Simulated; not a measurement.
## ZnSnP$_{2}$: single-point calculation

System: ZnSnP$_{2}$ (I-42d, 8 atoms in the cell).
Method: DFT PBEsol, scalar-relativistic, plane waves, PAW, no spin polarisation.

The structure derives from a Materials Project entry. Figures and captions count atoms from 1; the log counts them from 0 in places.

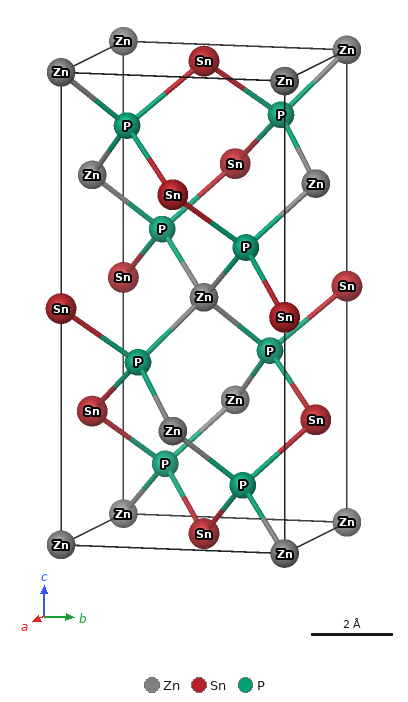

*The structure (ball-and-stick view of the cell 2 times as large as that of the calculation, set on its symmetry axes, seen slightly off an axis).*

Near neighbours in the crystal (not all of them lie inside the picture): Zn has 4 P at 2.44 Å; Sn has 4 P at 2.60 Å; P has 2 Sn at 2.60 Å and 2 Zn at 2.44 Å.

### Key numbers

```csv
quantity,value
outcome,converged
space group (tolerance 0.01 Å),I-42d (122)
electrons treated,72
free energy,−21422.6122 eV
Fermi energy,6.322 eV
gap on the k-point mesh,0.25 eV
pressure,−5.84 GPa
largest force (length of the vector),0.147 eV/Å
hardware,"2 threads of Intel Xeon (Granite Rapids), 64 GiB of memory available, shared host"
wall time,29 s (CPU time 53 s)
peak memory,0.89 GiB
```

### Remarks

The cell is under a tension of 5.8 GPa at this level, so it is not at its equilibrium volume.

### The input
```yaml
crystal:
  lattice:
    - [-2.88085, 2.88085, 5.9228]
    - [2.88085, -2.88085, 5.9228]
    - [2.88085, 2.88085, -5.9228]
  atoms:
    - { symbol: Zn, position: [0.75, 0.25, 0.5] }
    - { symbol: Zn, position: [0.0, 0.0, 0.0] }
    - { symbol: Sn, position: [0.25, 0.75, 0.5] }
    - { symbol: Sn, position: [0.5, 0.5, 0.0] }
    - { symbol: P, position: [0.375, 0.3504879709, 0.4754879709] }
    - { symbol: P, position: [0.6495120291, 0.125, 0.0245120291] }
    - { symbol: P, position: [0.1004879709, 0.625, 0.9754879709] }
    - { symbol: P, position: [0.875, 0.8995120291, 0.5245120291] }
basis:
  ecutwfc: 520.0
kpoints:
  mp_grid: { grid: [8, 8, 8] }
hamiltonian:
  xc: pbesol
scf:
  occupations: { method: gaussian, width: 0.05 }
output:
  forces: true
  stress: true
  eigenvalues: true
  write_density: true
  write_potential: true
  elf: true
  volumetric_format: npy
```

Command:
```bash
dft run input.yaml --threads 2 --pin off --max-ram 4096MiB --backend cpu --events-out ev --progress --plain --runs-dir out
```

### Log
```
Engine: dft, x86_64-unknown-linux-gnu
Pseudopotentials: kind: paw
Pseudopotential: Zn, paw, valence charge 12, recommended cutoff 420 eV (normal), Zn.paw
Pseudopotential: Sn, paw, valence charge 14, recommended cutoff 420 eV (normal), Sn.paw
Pseudopotential: P, paw, valence charge 5, recommended cutoff 420 eV (normal), P.paw
Functional definition: PBEsol
  exchange = pbesol_x
  correlation = pbesol_c
Crystal: 8 atoms, lattice volume = 196.620 Å³
Basis set: ecut = 520 eV, 5335 PW (Γ), exchange–correlation on 108×108×108 points (8 copies of the dense FFT grid, shifted against one another)
Bands: 44, of which v1, the nominal top of the filled ones, is band 36 counted from 1 (35 counted from 0)
Symmetry: 8 space group operations
Space group: I-42d (ITA 122), of the structure as read, at distance tolerance 5.8e-5 Å
k-points: 59 of 512 (time reversal used)
Non-local potential: Zn, projectors of the file, l = 0: 2, l = 1: 2, l = 2: 3, l = 3: 1
Non-local potential: Sn, projectors of the file, l = 0: 2, l = 1: 2, l = 2: 2, l = 3: 2
Non-local potential: P, projectors of the file, l = 0: 2, l = 1: 2, l = 2: 2
PAW form: soft (Blöchl's): semilocal exchange-correlation on the pseudo side does not see the compensation charge
PAW frozen core: Zn, regenerated for the run's functional, and the local potential with it (the file was generated under x = pbe(κ = 0.804, μ = 0.2195149727645171), c = pbe(β = 0.06672455060314922))
PAW frozen core: Sn, regenerated for the run's functional, and the local potential with it (the file was generated under x = pbe(κ = 0.804, μ = 0.2195149727645171), c = pbe(β = 0.06672455060314922))
PAW frozen core: P, regenerated for the run's functional, and the local potential with it (the file was generated under x = pbe(κ = 0.804, μ = 0.2195149727645171), c = pbe(β = 0.06672455060314922))
PAW one-centre angular grid: Zn, 590 points (default); XC on 64 Gauss nodes
PAW one-centre angular grid: Sn, 590 points (default); XC on 64 Gauss nodes
PAW one-centre angular grid: P, 110 points (default); XC on 64 Gauss nodes
Initial density: superposition of atomic densities (neutral atoms: chi_scale 0, normalization atom), corrected by the library's trained network
Initial wavefunctions: pseudopotential atomic-orbital guess
Functional: x = pbesol(κ = 0.804, μ = 0.12345679012345678), c = pbesol(β = 0.046)
SCF iter   1: F=—  HF=-21422.627388 eV  |F-HF|=—  |Δ(HF+E_count)|=         —  Δρ=3.91e-3  dr2=4.67e-2  ethr=1.77e-3  ⟨swp⟩=9.8  Hψ=13246  notcnv=0  defer=6
preconditioner: auto → Resta (q_TF=auto, 2.308 Å⁻¹)  ε∞=4.1  [insulator: Δε(μ)=0.235 eV  Ē_g=12.835 eV  σ=0.050 eV  W_gap=1.00  n_scr=36 (ndim 8)  ℏωp=22.5 eV  f_vac=0.018  D(μ)=0.00/eV (n_scr^D=0)  ε∞_Penn≈4.1]
SCF iter   2: F=—  HF=-21422.613955 eV  |F-HF|=—  |Δ(HF+E_count)|=   1.34e-2  Δρ=1.61e-3  dr2=6.94e-3  ethr=6.48e-5  ⟨swp⟩=2.0  Hψ=4591  notcnv=0  defer=191
SCF iter   3: F=—  HF=-21422.612659 eV  |F-HF|=—  |Δ(HF+E_count)|=   1.30e-3  Δρ=1.08e-3  dr2=1.97e-3  ethr=9.64e-6  ⟨swp⟩=2.0  Hψ=4692  notcnv=0  defer=191
SCF iter   4: F=—  HF=-21422.612072 eV  |F-HF|=—  |Δ(HF+E_count)|=   5.87e-4  Δρ=3.22e-4  dr2=2.81e-4  ethr=2.74e-6  ⟨swp⟩=2.0  Hψ=3697  notcnv=0  defer=191
SCF iter   5: F=—  HF=-21422.612138 eV  |F-HF|=—  |Δ(HF+E_count)|=   6.61e-5  Δρ=1.31e-4  dr2=5.90e-5  ethr=3.90e-7  ⟨swp⟩=2.0  Hψ=3664  notcnv=0  defer=191
SCF iter   6: F=—  HF=-21422.612167 eV  |F-HF|=—  |Δ(HF+E_count)|=   2.91e-5  Δρ=4.00e-5  dr2=3.27e-6  ethr=8.19e-8  ⟨swp⟩=2.0  Hψ=3938  notcnv=0  defer=191
SCF iter   7: F=-21422.612171 eV  HF=-21422.612171 eV  |F-HF|=8.37e-8  |Δ(HF+E_count)|=   3.49e-6  Δρ=6.32e-6  dr2=8.74e-8  ethr=1.39e-10  ⟨swp⟩=17.9  Hψ=25939  notcnv=0
SCF 1 converged in 7 iterations: F = -21422.612171 eV  dr2 = 8.74e-8
  greatest PAW one-centre occupation: 0.992 electrons in one spin orbital (limit 2), on the Sn atom at site 3 (counted from 0), in its partial waves of l = 2
SCF converged after 7 iterations
Free energy (F): -21422.612171 eV
Harris-Foulkes:  -21422.612171 eV  (|F-HF|=8.37e-8)
Internal energy: -21422.612171 eV  (E = F + TS)
E sigma→0 (E₀):  -21422.612171 eV
Entropy (-TS):   -0.000000 eV (-0.000 meV/atom)
Fermi energy:    6.321574 eV
--- Per-component energies (eV) ---
  E_band       = -269.892301
  E_kinetic    = 906.224599
  E_local      = -6584.557230  (includes V_loc(G=0)·N_el)
  E_nonlocal   = 1302.871407
  E_hartree    = 3087.242641
  E_xc         = -1267.120569
  E_vxc        = -533.261473  (∫ρ·V_xc dr)
  E_paw        = -13930.590653  (= ΣΔE_a)
  E_vpaw       = -1535.645581  (= ΣTr[D̂ρ^β])
  E_aug_tail   = 0.000039  (compensation charges beyond the density's cutoff)
  E_ewald      = -4939.031178
  E_core_change = 2.348774  (= ΣΔE_core)
  E_smearing   = -0.000000  (= −TS)
  E_closure    = 0.000000  (closes the sum)
  Σ components = -21422.612171   (vs F -21422.612171, Δ=0.00e0)
--- Forces (eV/Å), atoms counted from 1 ---
  atom   1  Zn     0.00000000     0.00000000     0.00000000
  atom   2  Zn     0.00000000    -0.00000000     0.00000000
  atom   3  Sn     0.00000000    -0.00000000     0.00000000
  atom   4  Sn     0.00000000     0.00000000    -0.00000000
  atom   5  P      0.14746010     0.00000000     0.00000000
  atom   6  P      0.00000000    -0.14746010     0.00000000
  atom   7  P      0.00000000     0.14746010     0.00000000
  atom   8  P     -0.14746010     0.00000000     0.00000000
  max |Σ_I F_I| component: 5.55e-17 eV/Å
--- Stress (GPa, compression-positive) ---
       -5.400407       0.000000       0.000000
       -0.000000      -5.400407      -0.000000
        0.000000       0.000000      -6.713051
  P = ⅓ Tr σ = -5.8380 GPa (-58.380 kbar)
--- Band table (eV; the first three rows and the last of 59) ---
  k-point 0: bands = ["-15.2501", "-15.2455", "-15.2455", "-15.2375", "-15.2248", "-15.2248", "-15.2056", "-15.1995", "-15.1949", "-15.1891", "-5.5864", "-3.5344", "-3.4563", "-3.4563", "-1.3972", "-0.4728", "-0.4728", "-0.4673", "-0.3905", "-0.3613", "-0.3177", "-0.2368", "-0.1927", "-0.1548", "-0.1548", "0.0966", "1.3409", "2.9234", "2.9234", "3.0093", "3.0485", "3.9632", "3.9632", "6.0676", "6.1912", "6.1912", "6.4455", "7.6606", "7.7200", "9.3488", "9.3488", "9.5633", "10.3084", "10.3084"]
  k-point 1: bands = ["-15.2502", "-15.2454", "-15.2444", "-15.2376", "-15.2257", "-15.2255", "-15.2050", "-15.1995", "-15.1946", "-15.1892", "-5.4879", "-3.5932", "-3.5587", "-3.5204", "-1.2903", "-0.5561", "-0.4726", "-0.4663", "-0.3570", "-0.3555", "-0.3204", "-0.2846", "-0.2342", "-0.1791", "-0.1458", "0.2492", "1.3583", "2.7626", "2.7665", "3.2565", "3.4772", "3.8317", "4.1205", "4.9420", "5.7588", "6.1479", "7.3400", "7.7536", "8.4281", "9.2638", "9.3536", "9.7266", "9.9834", "10.0875"]
  k-point 2: bands = ["-15.2501", "-15.2455", "-15.2419", "-15.2376", "-15.2280", "-15.2275", "-15.2036", "-15.1996", "-15.1937", "-15.1896", "-5.2072", "-3.8696", "-3.7722", "-3.5395", "-1.0636", "-0.6592", "-0.4727", "-0.4646", "-0.3424", "-0.3339", "-0.3305", "-0.3236", "-0.2864", "-0.2042", "-0.1429", "0.2699", "1.2731", "2.5970", "3.2244", "3.4536", "3.5234", "3.9495", "4.3562", "4.5920", "5.0309", "6.0018", "7.7718", "7.8501", "8.8905", "9.2310", "9.4183", "9.8398", "9.9367", "10.2777"]
  k-point 58: bands = ["-15.2500", "-15.2500", "-15.2438", "-15.2438", "-15.2202", "-15.2202", "-15.2049", "-15.2049", "-15.1896", "-15.1896", "-4.8274", "-4.8274", "-3.4771", "-3.4771", "-0.8261", "-0.8261", "-0.4455", "-0.4455", "-0.4027", "-0.4027", "-0.2764", "-0.2764", "-0.2470", "-0.2470", "0.0769", "0.0769", "2.7929", "2.7929", "3.4530", "3.4530", "3.6859", "3.6859", "4.6732", "4.6732", "4.9939", "4.9939", "7.3814", "7.3814", "7.5280", "7.5280", "8.4187", "8.4187", "9.4410", "9.4410"]
```

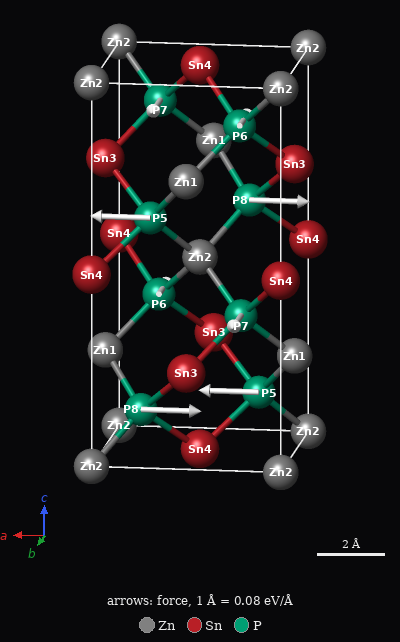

*Forces on the atoms as white arrows (ball-and-stick view of the cell 2 times as large as that of the calculation, set on its symmetry axes, seen at an oblique angle; atoms are numbered from 1 in the order of the input).*

The largest act on all 4 P atoms (0.15 eV/Å). The geometry is not a stationary point of this energy.

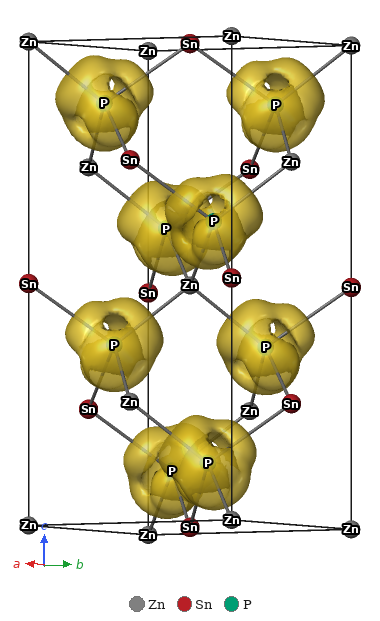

*Isosurface of the ELF at 0.75 (yellow), seen at an oblique angle. Only the valence region is drawn (cores and ρ < 0.01 e/Å³ removed). Sticks mark near contacts. The outline is the cell set on symmetry axes.*

Along the contacts the grid gives the following. Zn–P (2.44 Å): the ELF is about 0.65 at the midpoint. Sn–P (2.60 Å): the ELF is about 0.65 at the midpoint. The fields are those of the smooth PAW valence density.

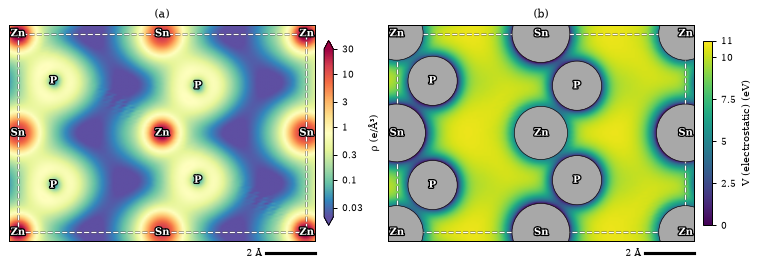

*(a) valence pseudo-density; (b) electrostatic potential (local pseudopotential plus Hartree) felt by an electron on the (11̄0) plane of the conventional cell. Grey discs, where drawn, cover atomic cores.*

The plane passes through Zn, Sn and P nuclei. Zn–P (2.44 Å): ρ at the midpoint is about 0.44 e/Å³. Sn–P (2.60 Å): ρ is about 0.45 e/Å³ halfway. Away from the nuclei the density in this plane falls to 0.01 e/Å³ at its lowest. Outside the cores the potential energy rises away from the atoms and is highest about 2.5 Å from the nearest atoms; outside the discs it spans about 10 eV, and its zero is arbitrary.
